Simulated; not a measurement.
# Cuts through the bands of monolayer Tl₄O₃ at fixed energy

A single sheet of Tl₄O₃, cut from the crystal (space group P2₁/m), with relaxed atoms (a = 7.747 Å and b = 3.503 Å in the plane). Each panel shows, at one energy, how strongly the states near the upper side of the sheet fill the zone, whose edge is drawn. Calculated with the PBEsol functional (a plane-wave cutoff of 420 eV and 4 × 8 × 1 k-points). Energies count from the highest filled state on the mesh of k-points.

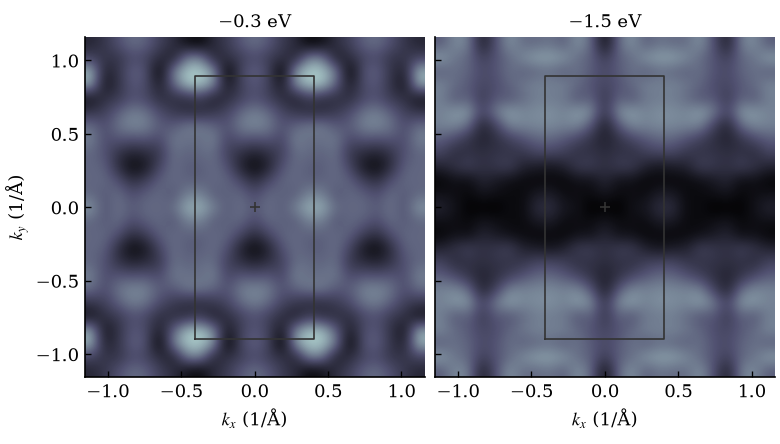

The weight is largest 0.9 1/Å from Γ for −0.3 eV and around Γ for −1.5 eV.

The maps come from a grid 0.09 1/Å apart, with levels 160 meV wide and colours smoothed between the points, so contours are blurred, and faint weight can be the tail of states at nearby energies. Dark means much weight, and each panel has its own colour scale. Whether Tl₄O₃ takes this crystal structure at room conditions isn't tested here. Spin–orbit coupling is left out. It splits the 6p states of Tl by over 1 eV, so the real states there look different.

What the underlying runs cost (PBEsol, Tl4O3, 14 atoms, k-mesh 4×8×1, cutoff 420 eV), all on 4 threads of Arm Neoverse V2, shared host:

| run | wall time |
| --- | --- |
| SCF, states at listed k-points and DOS | 49 s |
| SCF and states at listed k-points | 2.9 min |
